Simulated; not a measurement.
# Run report: GeH2F (charge +1), single-point calculation

GeH2F, charge +1, computed with RKS PBE-D4/def2-TZVPP.

The geometry comes from this level: PBE0-D4/def2-TZVP.

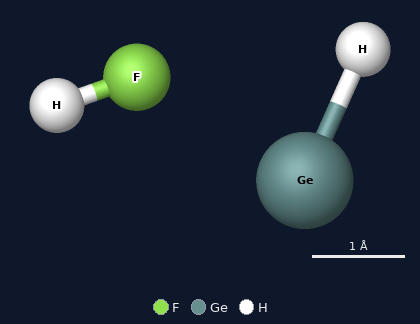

Fig. 1: The structure (ball-and-stick view, seen on its broad side). Sticks mark near contacts.

**Input**
```yaml
crystal:
  periodic: [false, false, false]
  atoms:
    - {symbol: F, position_ang: [-1.138424, -0.535894, 1.133656]}
    - {symbol: Ge, position_ang: [0.390360, 0.162460, -0.224336]}
    - {symbol: H, position_ang: [-0.816470, 0.216849, -1.245953]}
    - {symbol: H, position_ang: [-1.060738, -0.781062, 2.035155]}
basis:
  gaussian: {orbitals: def2-TZVPP}
total_charge: 1
hamiltonian: {xc: pbe, dispersion: d4}
```

Run as:
```bash
dft run in.yaml --threads 2 --pin off --events-out ev --progress --plain --max-ram 4352MiB
```

**The program's output**
```
Functional definition: PBE
  name "PBE"
  cite "Perdew, Burke & Ernzerhof, Phys. Rev. Lett. 77, 3865 (1996) doi:10.1103/PhysRevLett.77.3865"
  parent pbe
  parameter kappa = 0.804
  parameter beta = 0.06672455060314922
  exchange = pbe_x(kappa = kappa, mu = beta*pi^2/3)
  correlation = pbe_c(beta = beta)
632 factors; their error is unknown
mean field evaluation 1: about -59235.7212 eV, gradient 9.7e1 eV
mean field evaluation 2: about -59044.4847 eV, gradient 2.4e2 eV
mean field evaluation 4: about -59248.3941 eV, gradient 1.4e1 eV
mean field evaluation 8: about -59248.8633 eV, gradient 8.1e-2 eV
mean field -59248.84829295 eV, -2177.3550144541 hartree, gradient 3.7e-5 eV, S^2 0.000000; 0 other end points of the search recorded, 0 dependent functions left out
reference -59248.84831952 eV, -2177.3550154304 hartree; 21, 21 occupied and 86, 86 virtual orbitals, 632 factors
Total energy: -59248.87794766 eV, -2177.3561042445 hartree
```

**Key numbers**

```json
{"quantity": "outcome", "value": "converged"}
{"quantity": "total energy", "value": "−59248.8779 eV"}
{"quantity": "mean-field energy", "value": "−59248.8483 eV"}
{"quantity": "dispersion energy", "value": "−0.0296 eV"}
{"quantity": "SCF solution under orbital rotations", "value": "stable"}
{"quantity": "hardware", "value": "2 threads of Arm Neoverse V1, 95 GiB of memory available, shared host"}
{"quantity": "wall time", "value": "0.75 s (CPU time 1.3 s)"}
{"quantity": "peak memory", "value": "0.1 GiB"}
```
